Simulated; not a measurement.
# Na_i (void) (0) in a 54-atom cell of ZnSe (F-43m)

How does the lattice of ZnSe (F-43m) respond to Na_i (void) at charge 0, and which states lie at the filling edge? The model is a cell of 54 host atoms with 1 Na put in.

Calculated with an electronic-structure code; plane-wave PAW DFT, r2SCAN; relaxation and single points of a defect supercell.

## (1) Starting point

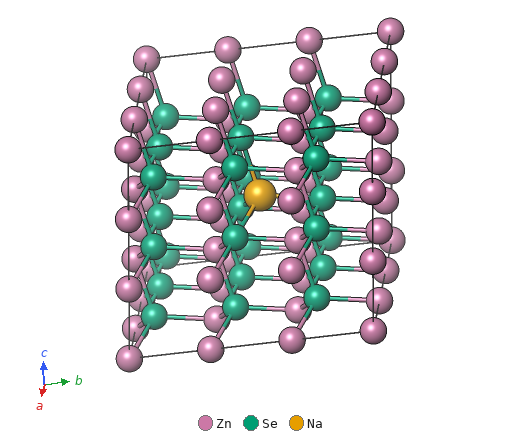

The starting structure, seen slightly off an axis (zinc pink, selenium teal, sodium orange). Bonds to atoms that aren't drawn are left out. Some periodic images of atoms are drawn too.

The cell holds 55 atoms: 27 Zn, 27 Se and 1 Na. Its edges and angles: a = 12.017 Å, b = 12.017 Å, c = 12.017 Å, α = 60.0°, β = 60.0°, γ = 60.0°. It derives from ZnSe (space group F-43m). Nearest the centre at fractional (0.167, 0.833, 0.833): Na55 at 0.00 Å, Se36 at 2.45 Å, Se18 at 2.45 Å, Se6 at 2.45 Å, Se14 at 2.45 Å, Zn35 at 2.83 Å, Zn31 at 2.83 Å, Zn23 at 2.83 Å.

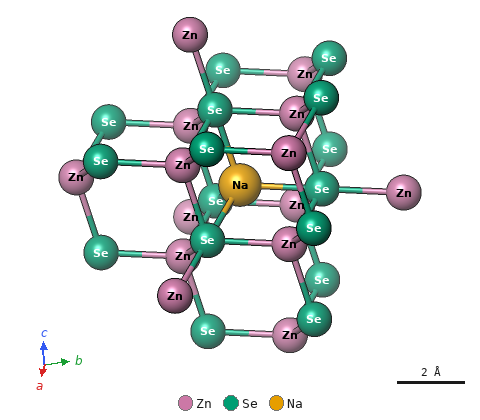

The atoms within 5 Å of the centre.

The host's dielectric constants go in as inputs: 7.48 for the electrons alone, 10.54 with the ions, computed on the host (DFPT, PBEsol, on the r2SCAN cell), and a cell off the functional's own equilibrium shifts the ionic part.

The cell's shortest repeat is 12.0 Å.

The total moment is held at 1 μB.

## (2) Relaxation, r2SCAN

Random displacements of about 0.05 Å break the site symmetry at the start, so that the relaxation can reach a distorted minimum if there is one. Forces are taken at one point at (¼, ¼, ¼). The electron count is odd, so at least one spin is unpaired; this run locks the moment at 1 μB.

Contents of q0_M1.relax/input.yaml:

```yaml
crystal:
  lattice:
    - [0.0, 8.4973275, 8.4973275]
    - [8.4973275, 0.0, 8.4973275]
    - [8.4973275, 8.4973275, 0.0]
  atoms:
    - { symbol: Zn, position: [0.0, 0.0, 0.0] }
    - { symbol: Se, position: [0.08333333, 0.08333333, 0.08333333] }
    - { symbol: Zn, position: [0.0, 0.0, 0.33333333] }
    - { symbol: Se, position: [0.08333333, 0.08333333, 0.41666667] }
    - { symbol: Zn, position: [0.0, 0.0, 0.66666667] }
    - { symbol: Se, position: [0.08333333, 0.08333333, 0.75] }
    - { symbol: Zn, position: [0.0, 0.33333333, 0.0] }
    - { symbol: Se, position: [0.08333333, 0.41666667, 0.08333333] }
    - { symbol: Zn, position: [0.0, 0.33333333, 0.33333333] }
    - { symbol: Se, position: [0.08333333, 0.41666667, 0.41666667] }
    - { symbol: Zn, position: [0.0, 0.33333333, 0.66666667] }
    - { symbol: Se, position: [0.08333333, 0.41666667, 0.75] }
    - { symbol: Zn, position: [0.0, 0.66666667, 0.0] }
    - { symbol: Se, position: [0.08333333, 0.75, 0.08333333] }
    - { symbol: Zn, position: [0.0, 0.66666667, 0.33333333] }
    - { symbol: Se, position: [0.08333333, 0.75, 0.41666667] }
    - { symbol: Zn, position: [0.0, 0.66666667, 0.66666667] }
    - { symbol: Se, position: [0.08333333, 0.75, 0.75] }
    - { symbol: Zn, position: [0.33333333, 0.0, 0.0] }
    - { symbol: Se, position: [0.41666667, 0.08333333, 0.08333333] }
    - { symbol: Zn, position: [0.33333333, 0.0, 0.33333333] }
    - { symbol: Se, position: [0.41666667, 0.08333333, 0.41666667] }
    - { symbol: Zn, position: [0.33333333, 0.0, 0.66666667] }
    - { symbol: Se, position: [0.41666667, 0.08333333, 0.75] }
    - { symbol: Zn, position: [0.33333333, 0.33333333, 0.0] }
    - { symbol: Se, position: [0.41666667, 0.41666667, 0.08333333] }
    - { symbol: Zn, position: [0.33333333, 0.33333333, 0.33333333] }
    - { symbol: Se, position: [0.41666667, 0.41666667, 0.41666667] }
    - { symbol: Zn, position: [0.33333333, 0.33333333, 0.66666667] }
    - { symbol: Se, position: [0.41666667, 0.41666667, 0.75] }
    - { symbol: Zn, position: [0.33333333, 0.66666667, 0.0] }
    - { symbol: Se, position: [0.41666667, 0.75, 0.08333333] }
    - { symbol: Zn, position: [0.33333333, 0.66666667, 0.33333333] }
    - { symbol: Se, position: [0.41666667, 0.75, 0.41666667] }
    - { symbol: Zn, position: [0.33333333, 0.66666667, 0.66666667] }
    - { symbol: Se, position: [0.41666667, 0.75, 0.75] }
    - { symbol: Zn, position: [0.66666667, 0.0, 0.0] }
    - { symbol: Se, position: [0.75, 0.08333333, 0.08333333] }
    - { symbol: Zn, position: [0.66666667, 0.0, 0.33333333] }
    - { symbol: Se, position: [0.75, 0.08333333, 0.41666667] }
    - { symbol: Zn, position: [0.66666667, 0.0, 0.66666667] }
    - { symbol: Se, position: [0.75, 0.08333333, 0.75] }
    - { symbol: Zn, position: [0.66666667, 0.33333333, 0.0] }
    - { symbol: Se, position: [0.75, 0.41666667, 0.08333333] }
    - { symbol: Zn, position: [0.66666667, 0.33333333, 0.33333333] }
    - { symbol: Se, position: [0.75, 0.41666667, 0.41666667] }
    - { symbol: Zn, position: [0.66666667, 0.33333333, 0.66666667] }
    - { symbol: Se, position: [0.75, 0.41666667, 0.75] }
    - { symbol: Zn, position: [0.66666667, 0.66666667, 0.0] }
    - { symbol: Se, position: [0.75, 0.75, 0.08333333] }
    - { symbol: Zn, position: [0.66666667, 0.66666667, 0.33333333] }
    - { symbol: Se, position: [0.75, 0.75, 0.41666667] }
    - { symbol: Zn, position: [0.66666667, 0.66666667, 0.66666667] }
    - { symbol: Se, position: [0.75, 0.75, 0.75] }
    - { symbol: Na, position: [0.166667, 0.833333, 0.833333] }
  host:
    repeats: [3, 3, 3]
    atoms:
      - { symbol: Zn, position: [0.0, 0.0, 0.0] }
      - { symbol: Se, position: [0.25, 0.25, 0.25] }
basis:
  ecutwfc: 500
  xc_grid: 2
hamiltonian:
  xc: r2scan
  pseudopotentials: { kind: paw, paw: { folder: soft_1 } }
kpoints:
  mp_grid: { grid: [1, 1, 1], shift: [0.25, 0.25, 0.25] }
magnetization:
  spin_polarized: true
  initial_magnetization: 1
  spin_locking: { lock_magnetization: hard }
scf:
  occupations: { method: fixed }
  max_iter: 80
output:
  forces: true
  charged_corrections:
    epsilon: 7.48
    static_epsilon: 10.54
    defect_position: [0.166667, 0.833333, 0.833333]
relax:
  f_tol: 0.02
  max_steps: 80
  random_displacement: { amplitude: 0.05, seed: 9300 }
checkpoint:
  write: "../q0_M1.relax.run"
  compress: false
  write_wavefunctions: true
  write_every: 100000
```

On the command line:

```console
dft run input.yaml --threads 4 --pin off --max-ram 15073MiB --backend cpu --events-out ev --progress --plain --runs-dir out
```

Numbers of over 12 decimals in the logs are rounded to 6 here.

The log of the run:

```text
[... repeated set-up lines and file paths are left out, and long positions are rounded to six places ...]
Warning: This run holds its total moment fixed (magnetization.spin_locking.lock_magnetization: hard) and mixes its density by anderson or broyden (scf.mixing.algorithm, typed or taken by auto). [...]
Engine: dft, aarch64-unknown-linux-gnu
Pseudopotentials: kind: paw
Pseudopotential: Zn, paw, valence charge 12, recommended cutoff 500 eV (meta_gga), soft_1/Zn.paw
Pseudopotential: Se, paw, valence charge 16, recommended cutoff 500 eV (meta_gga), soft_1/Se.paw
Pseudopotential: Na, paw, valence charge 9, recommended cutoff 500 eV (meta_gga), soft_1/Na.paw
Functional definition: r2SCAN
  parameter k0 = 0.174
  parameter k1 = 0.065
  parameter a1 = 4.9479
  exchange = r2scan_x(k0 = k0, k1 = k1, a1 = a1)
  correlation = r2scan_c
Crystal: 55 atoms, lattice volume = 1227.092 Å³
Basis set: ecut = 500 eV, 30923 PW (Γ), exchange–correlation on 180×180×180 points (8 copies of the dense FFT grid, shifted against one another)
Bands: 460, of which v1, the nominal top of the filled ones, is band 383 counted from 1 (382 counted from 0)
Symmetry: 1 space group operations
k-points: 1
Non-local potential: Zn, projectors of the file, l = 0: 2, l = 1: 2, l = 2: 3, l = 3: 1
Non-local potential: Se, projectors of the file, l = 0: 2, l = 1: 2, l = 2: 3, l = 3: 1
Non-local potential: Na, projectors of the file, l = 0: 3, l = 1: 2, l = 2: 1
PAW form: soft (Blöchl's): semilocal exchange-correlation on the pseudo side does not see the compensation charge
PAW frozen core: Zn, regenerated for the run's functional (the file was generated under x = pbe(κ = 0.804, μ = 0.219515), c = pbe(β = 0.066725))
PAW frozen core: Se, regenerated for the run's functional (the file was generated under x = pbe(κ = 0.804, μ = 0.219515), c = pbe(β = 0.066725))
PAW frozen core: Na, regenerated for the run's functional (the file was generated under x = pbe(κ = 0.804, μ = 0.219515), c = pbe(β = 0.066725))
PAW one-centre angular grid: Zn, 590 points (default); XC on 160 Gauss nodes
PAW one-centre angular grid: Se, 590 points (default); XC on 160 Gauss nodes
PAW one-centre angular grid: Na, 302 points (default); XC on 317 of its mesh's 2451 points in the sphere
Initial density: superposition of atomic densities (chi_scale 0.1, normalization cell, long waves kept (reshape's long-wave potential 0.18 eV rms))
Starting moments: Σ|m| = 1 μB on 55 of 55 sites
Initial wavefunctions: pseudopotential atomic-orbital guess
Functional: x = r2scan, c = r2scan; τ floored in thin density (d = 2e-4 eV/Å³)
SCF iter   1: F=—  HF=-239242.121824 eV  |F-HF|=—  |Δ(HF+E_count)|=         —  Δρ=3.72e-2 (↑3.57e-2 ↓3.72e-2)  dr2=4.16e1  dr2_τ=4.69e-2  dr2_m=3.59e-2  M=1.000 μB ∫|m|=1.020 μB  β_m=1.20  ethr=3.10e-3  ⟨swp⟩=4.0  Hψ=3064  notcnv=0  defer=148
preconditioner: auto → Resta (q_TF=auto, 2.522 Å⁻¹)  ε∞=4.4  [insulator: Δε(μ)=0.652 eV  Ē_g=12.779 eV  n_scr=330 (ndim 8)  ℏωp=23.4 eV  f_vac=0.055  ε∞_Penn≈4.4]
spin=Collinear: Resta preconditioning applied to the charge; magnetization (m = ρ↑ − ρ↓) channel mixes plain (no charge-response kernel on spin).
SCF iter   2: F=—  HF=-239234.491578 eV  |F-HF|=—  |Δ(HF+E_count)|=    7.63e0  Δρ=1.93e-2 (↑1.93e-2 ↓1.93e-2)  dr2=1.33e1  dr2_τ=1.91e-2  dr2_m=8.74e-4  M=1.000 μB ∫|m|=1.065 μB  β_m=1.20  ethr=3.10e-3  ⟨swp⟩=2.0  Hψ=1466  notcnv=0  defer=144  κ⁻¹=1.0e0(r=1)
SCF iter   3: F=—  HF=-239231.921496 eV  |F-HF|=—  |Δ(HF+E_count)|=    2.57e0  Δρ=6.32e-3 (↑6.32e-3 ↓6.07e-3)  dr2=1.55e0  dr2_τ=3.38e-3  dr2_m=2.06e-3  M=1.000 μB ∫|m|=1.087 μB  β_m=1.20  ethr=1.74e-3  ⟨swp⟩=2.5  Hψ=1544  notcnv=0  defer=147  κ⁻¹=1.5e-2(r=2)
SCF iter   4: F=—  HF=-239231.699077 eV  |F-HF|=—  |Δ(HF+E_count)|=   2.22e-1  Δρ=2.57e-3 (↑2.17e-3 ↓2.57e-3)  dr2=2.54e-1  dr2_τ=6.61e-4  dr2_m=3.51e-3  M=1.000 μB ∫|m|=1.089 μB  β_m=1.20  ethr=2.03e-4  ⟨swp⟩=2.0  Hψ=1523  notcnv=0  defer=149  κ⁻¹=4.6e-3(r=3)
SCF iter   5: F=—  HF=-239231.834818 eV  |F-HF|=—  |Δ(HF+E_count)|=   1.36e-1  Δρ=1.75e-3 (↑1.75e-3 ↓1.58e-3)  dr2=1.09e-1  dr2_τ=2.75e-4  dr2_m=5.74e-4  M=1.000 μB ∫|m|=1.090 μB  β_m=1.20  ethr=3.31e-5  ⟨swp⟩=3.0  Hψ=1408  notcnv=0  defer=151  κ⁻¹=2.3e-3(r=4)
SCF iter   6: F=—  HF=-239231.832570 eV  |F-HF|=—  |Δ(HF+E_count)|=   2.25e-3  Δρ=8.28e-4 (↑8.16e-4 ↓8.28e-4)  dr2=2.15e-2  dr2_τ=5.02e-5  dr2_m=2.53e-5  M=1.000 μB ∫|m|=1.094 μB  β_m=1.20  ethr=1.43e-5  ⟨swp⟩=3.0  Hψ=1549  notcnv=0  defer=151  κ⁻¹=1.7e-4(r=5)
SCF iter   7: F=—  HF=-239231.821754 eV  |F-HF|=—  |Δ(HF+E_count)|=   1.08e-2  Δρ=4.31e-4 (↑4.26e-4 ↓4.31e-4)  dr2=5.43e-3  dr2_τ=2.41e-5  dr2_m=8.24e-6  M=1.000 μB ∫|m|=1.093 μB  β_m=1.20  ethr=2.81e-6  ⟨swp⟩=2.0  Hψ=941  notcnv=0  defer=151  κ⁻¹=5.7e-5(r=6)
SCF iter   8: F=—  HF=-239231.821833 eV  |F-HF|=—  |Δ(HF+E_count)|=   7.94e-5  Δρ=2.19e-4 (↑2.19e-4 ↓2.18e-4)  dr2=1.26e-3  dr2_τ=3.30e-6  dr2_m=2.09e-6  M=1.000 μB ∫|m|=1.093 μB  β_m=1.20  ethr=7.10e-7  ⟨swp⟩=2.0  Hψ=1689  notcnv=0  defer=151  κ⁻¹=3.9e-6(r=7)
SCF iter   9: F=—  HF=-239231.822912 eV  |F-HF|=—  |Δ(HF+E_count)|=   1.08e-3  Δρ=1.94e-4 (↑1.94e-4 ↓1.91e-4)  dr2=1.08e-3  dr2_τ=1.93e-6  dr2_m=1.24e-6  M=1.000 μB ∫|m|=1.093 μB  β_m=1.20  ethr=1.64e-7  ⟨swp⟩=2.0  Hψ=1133  notcnv=0  defer=151  κ⁻¹=2.9e-6(r=8)
SCF iter  10: F=—  HF=-239231.822799 eV  |F-HF|=—  |Δ(HF+E_count)|=   1.13e-4  Δρ=6.98e-5 (↑6.98e-5 ↓6.95e-5)  dr2=1.91e-4  dr2_τ=2.92e-7  dr2_m=8.20e-8  M=1.000 μB ∫|m|=1.092 μB  β_m=1.20  ethr=1.42e-7  ⟨swp⟩=2.0  Hψ=1485  notcnv=0  defer=151  κ⁻¹=5.8e-7(r=8)
SCF iter  11: F=—  HF=-239231.822664 eV  |F-HF|=—  |Δ(HF+E_count)|=   1.35e-4  Δρ=2.82e-5 (↑2.79e-5 ↓2.82e-5)  dr2=3.58e-5  dr2_τ=8.53e-8  dr2_m=6.97e-8  M=1.000 μB ∫|m|=1.092 μB  β_m=1.20  ethr=2.49e-8  ⟨swp⟩=2.0  Hψ=1144  notcnv=0  defer=151  κ⁻¹=3.7e-6(r=8)
SCF iter  12: F=-239231.822629 eV  HF=-239231.822627 eV  |F-HF|=1.66e-6  |Δ(HF+E_count)|=   3.70e-5  Δρ=9.59e-6 (↑9.59e-6 ↓9.00e-6)  dr2=1.83e-6  dr2_τ=7.58e-9  dr2_m=4.15e-8  M=1.000 μB ∫|m|=1.092 μB  ethr=1.31e-9  ⟨swp⟩=4.0  Hψ=2891  notcnv=0
SCF 1 converged in 12 iterations: F = -239231.822629 eV  dr2 = 1.83e-6
  greatest PAW one-centre occupation: 1.002 electrons in one spin orbital (limit 2), on the Na atom at site 54 (counted from 0), in its partial waves of l = 0
relax step   1: F+E_penalty+E_count = -239231.82262875 eV  Δ(F+E_penalty+E_count) = +0.000e0 eV  max|allowed force component| = 1.252e0 eV/Å  Δτ_max = 0.0000 Å  (12 SCF iters, dr2 threshold 1.00e-5 eV, accepted)
[... the SCF cycles and remarks between the steps are left out from here to the last step ...]
relax step   2: F+E_penalty+E_count = -239232.75994917 eV  Δ(F+E_penalty+E_count) = -9.373e-1 eV  max|allowed force component| = 3.976e-1 eV/Å  Δτ_max = 0.1174 Å  (8 SCF iters, dr2 threshold 9.80e-5 eV, accepted)
relax step   3: F+E_penalty+E_count = -239232.87723636 eV  Δ(F+E_penalty+E_count) = -1.173e-1 eV  max|allowed force component| = 1.137e-1 eV/Å  Δτ_max = 0.0718 Å  (8 SCF iters, dr2 threshold 9.88e-6 eV, accepted)
relax step   4: F+E_penalty+E_count = -239232.88105906 eV  Δ(F+E_penalty+E_count) = -3.823e-3 eV  max|allowed force component| = 3.064e-2 eV/Å  Δτ_max = 0.0133 Å  (8 SCF iters, dr2 threshold 1.06e-6 eV, accepted)
relax step   5: F+E_penalty+E_count = -239232.88105912 eV  Δ(F+E_penalty+E_count) = -5.838e-8 eV  max|allowed force component| = 3.170e-2 eV/Å  Δτ_max = 0.0108 Å  (8 SCF iters, rejected (line search))
relax step   6: F+E_penalty+E_count = -239232.88105908 eV  Δ(F+E_penalty+E_count) = -2.162e-8 eV  max|allowed force component| = 3.046e-2 eV/Å  Δτ_max = 0.0000 Å  (8 SCF iters, accepted)
relax step   7: F+E_penalty+E_count = -239232.88106110 eV  Δ(F+E_penalty+E_count) = -2.017e-6 eV  max|allowed force component| = 3.166e-2 eV/Å  Δτ_max = 0.0108 Å  (8 SCF iters, accepted)
relax step   8: F+E_penalty+E_count = -239232.88159432 eV  Δ(F+E_penalty+E_count) = -5.332e-4 eV  max|allowed force component| = 3.672e-3 eV/Å  Δτ_max = 0.0058 Å  (6 SCF iters, dr2 threshold 9.91e-7 eV, accepted)
iter 1 solved again at ethr=2.61e-11 eV; its pass at ethr=3.10e-3 eV (dr2=2.00e-7 eV) is discarded
SCF iter   1: F=—  HF=-239232.881594 eV  |F-HF|=—  |Δ(HF+E_count)|=         —  Δρ=1.99e-6 (↑1.89e-6 ↓1.99e-6)  dr2=2.00e-7  dr2_τ=1.71e-9  dr2_m=3.32e-9  M=1.000 μB ∫|m|=1.091 μB  β_m=1.20  ethr=2.61e-11  ⟨swp⟩=1.0  Hψ=2402  notcnv=0  defer=138
SCF iter   2: F=—  HF=-239232.881594 eV  |F-HF|=—  |Δ(HF+E_count)|=   1.08e-7  Δρ=1.51e-6 (↑1.50e-6 ↓1.51e-6)  dr2=1.28e-7  dr2_τ=3.20e-10  dr2_m=1.30e-10  M=1.000 μB ∫|m|=1.091 μB  β_m=1.20  ethr=2.61e-11  ⟨swp⟩=2.0  Hψ=834  notcnv=0  defer=138  κ⁻¹=1.0e0(r=1)
SCF iter   3: F=—  HF=-239232.881594 eV  |F-HF|=—  |Δ(HF+E_count)|=   1.27e-7  Δρ=8.42e-7 (↑7.58e-7 ↓8.42e-7)  dr2=2.45e-8  dr2_τ=9.05e-11  dr2_m=8.10e-10  M=1.000 μB ∫|m|=1.091 μB  β_m=1.20  ethr=1.31e-11  ⟨swp⟩=3.0  Hψ=2456  notcnv=0  κ⁻¹=1.2e-1(r=2)
SCF iter   4: F=-239232.881594 eV  HF=-239232.881594 eV  |F-HF|=8.44e-10  |Δ(HF+E_count)|=   1.42e-8  Δρ=4.61e-7 (↑4.61e-7 ↓4.37e-7)  dr2=6.01e-9  dr2_τ=1.17e-11  dr2_m=3.18e-11  M=1.000 μB ∫|m|=1.091 μB  ethr=3.21e-12  ⟨swp⟩=3.0  Hψ=2156  notcnv=0
SCF 9 converged in 4 iterations: F = -239232.881594 eV  dr2 = 6.01e-9
relax step   9: F+E_penalty+E_count = -239232.88159438 eV  Δ(F+E_penalty+E_count) = -6.054e-8 eV  max|allowed force component| = 3.632e-3 eV/Å  Δτ_max = 0.0000 Å  (4 SCF iters, accepted)
NSCF: frozen V_eff on 1 k-points
the band table was solved once a step of the walk had ended and its energy, with any forces and stress, was formed, with the checks that follow a solve (3302 applications of the Hamiltonian). They found nothing against the state; [...]
iter 1 solved again at ethr=1.00e-12 eV; its pass at ethr=3.10e-3 eV (dr2=6.02e-9 eV) is discarded
SCF iter   1: F=—  HF=-239232.881594 eV  |F-HF|=—  |Δ(HF+E_count)|=         —  Δρ=4.61e-7 (↑4.61e-7 ↓4.37e-7)  dr2=6.00e-9  dr2_τ=1.17e-11  dr2_m=3.18e-11  M=1.000 μB ∫|m|=1.091 μB  β_m=1.20  ethr=1.00e-12  ⟨swp⟩=2.0  Hψ=3039  notcnv=0
SCF iter   2: F=-239232.881594 eV  HF=-239232.881594 eV  |F-HF|=6.69e-10  |Δ(HF+E_count)|=  2.62e-10  Δρ=2.95e-7 (↑2.92e-7 ↓2.95e-7)  dr2=3.29e-9  dr2_τ=6.11e-12  dr2_m=1.51e-12  M=1.000 μB ∫|m|=1.091 μB  ethr=1.00e-12  ⟨swp⟩=2.0  Hψ=1691  notcnv=0
SCF 10 converged in 2 iterations: F = -239232.881594 eV  dr2 = 3.29e-9
NSCF: frozen V_eff on 1 k-points
the band table was solved once a step of the walk had ended and its energy, with any forces and stress, was formed, with the checks that follow a solve (2383 applications of the Hamiltonian). They found nothing against the state; [...]
SCF converged after 2 iterations
Stability not checked: this state was not tested for a lower state beside it, because the mixer in use, unlike msr1, does not test its closes by its own steps (another_mixer; see scf.mixing.algorithm and scf.lower_state_search)
Magnetization: 1.0000 μB (383.0000 up, 382.0000 down)
Absolute magnetization: 1.0817 μB (∫|ρ↑−ρ↓|, with the PAW one-centre terms)
Spin contamination: 0.0003 ħ² per cell (⟨S²⟩ above its minimum at these occupations)
Per-site moments (μB) at R_I (Å): [(0.010889, 0.994817), (0.011588, 0.994817), (0.0075601, 1.006415), [... 52 left out ...]
Free energy (F): -239232.881594 eV
Harris-Foulkes:  -239232.881594 eV  (|F-HF|=6.69e-10)
Internal energy: -239232.881594 eV  (E = F + TS)
E sigma→0 (E₀):  -239232.881594 eV
Fermi energy:    8.733746 (↑ 8.733746, ↓ 6.328160) eV
--- Per-component energies (eV) ---
  E_band       = -11033.133757
  E_kinetic    = 7078.795519
  E_local      = -131761.155196  (includes V_loc(G=0)·N_el)
  E_nonlocal   = 13037.616490
  E_hartree    = 60886.692364
  E_xc         = -4109.188149
  E_vxc        = -4067.293644  (∫ρ·V_xc dr)
  E_paw        = -109868.339735  (= ΣΔE_a)
  E_vpaw       = -17298.797164  (= ΣTr[D̂ρ^β])
  E_aug_tail   = 0.001860  (compensation charges beyond the density's cutoff)
  E_vtau       = 204.314018  (kinetic-family band-sum trace: ∫τ·v_τ [+ j·A + Jᵃ·Aᵃ] dr)
  E_ewald      = -74444.699305
  E_core_change = -52.605443  (= ΣΔE_core)
  E_smearing   = -0.000000  (= −TS)
  E_closure    = 0.000000  (closes the sum)
  Σ components = -239232.881594   (vs F -239232.881594, Δ=0.00e0)
--- Forces (eV/Å), atoms counted from 1 ---
  atom   1  Zn     0.00194847     0.00005852     0.00089151
  atom   2  Se    -0.00055298    -0.00004765    -0.00040653
  [... 2 atoms left out ...]
  atom   5  Zn    -0.00200773    -0.00004685     0.00150115
  atom   6  Se     0.00034865     0.00001476    -0.00239227
  [... 6 atoms left out ...]
  atom  13  Zn    -0.00222145     0.00118778    -0.00093020
  atom  14  Se    -0.00326183    -0.00073701     0.00094859
  [... 3 atoms left out ...]
  atom  18  Se     0.00044687     0.00163285    -0.00068472
  [... 4 atoms left out ...]
  atom  23  Zn    -0.00184414     0.00026113     0.00009757
  [... 7 atoms left out ...]
  atom  31  Zn    -0.00201484     0.00000118     0.00027183
  [... 3 atoms left out ...]
  atom  35  Zn     0.00193948     0.00080174    -0.00009494
  atom  36  Se    -0.00161071     0.00145587    -0.00088069
  [... 18 atoms left out ...]
  atom  55  Na     0.00218622    -0.00063542     0.00150018
  max |Σ_I F_I| component: 1.18e-3 eV/Å
--- Band table (eV) ---
  k-point 0 ↑: bands = ["-47.2811", "-41.2169", "-41.2165", "-41.2151", [... 452 left out ...] "14.5649", "14.5650", "14.5692", "14.6268"]
  k-point 0 ↓: bands = ["-47.2807", "-41.2105", "-41.2101", "-41.2088", [... 452 left out ...] "14.5924", "14.5925", "14.6029", "14.6527"]
--- Relaxed structure (9 steps of the walk, 8 accepted, 0 SCFs on fresh bases) ---
  F+E_penalty+E_count = -239232.88159438 eV   max|allowed force component| = 3.632e-3 eV/Å
  atoms:
    - { symbol: Zn, position: [-0.006369, 0.006908, 0.006508] }
    - { symbol: Se, position: [0.083848, 0.084617, 0.084215] }
    [... 2 atoms left out ...]
    - { symbol: Zn, position: [-0.006157, 0.006989, 0.660846] }
    - { symbol: Se, position: [0.079460, 0.094318, 0.746356] }
    [... 6 atoms left out ...]
    - { symbol: Zn, position: [-0.006125, 0.661240, 0.006560] }
    - { symbol: Se, position: [0.079399, 0.746787, 0.093964] }
    [... 3 atoms left out ...]
    - { symbol: Se, position: [0.079350, 0.746699, 0.746235] }
    [... 4 atoms left out ...]
    - { symbol: Zn, position: [0.339564, 0.006968, 0.660567] }
    [... 7 atoms left out ...]
    - { symbol: Zn, position: [0.339559, 0.660987, 0.006569] }
    [... 3 atoms left out ...]
    - { symbol: Zn, position: [0.339675, 0.661196, 0.660788] }
    - { symbol: Se, position: [0.426994, 0.746809, 0.746355] }
    [... 18 atoms left out ...]
    - { symbol: Na, position: [0.166522, 0.833748, 0.833439] }
```

Elapsed: 18 min, on 4 threads of Arm Neoverse V1, shared host; peak memory 8.1 GiB.

(Part 1 of 2 ends here.)

[Logs are printed without paths, hosts, clocks, repeated set-up lines and the standing remarks that a program may print on its own settings, such as how far it seeks lower states.]

[Hosts, paths, dates, database ids (printed as entryN), source tags and the programs' standing remarks are cut or masked in the printed files.]

[A defect's name tells the site on which it was built; relaxed atoms can leave that site.]

[For some hosts the program warned that the k-mesh of the response run may be too coarse for force constants and the static dielectric constant; such warnings are not shown here.]
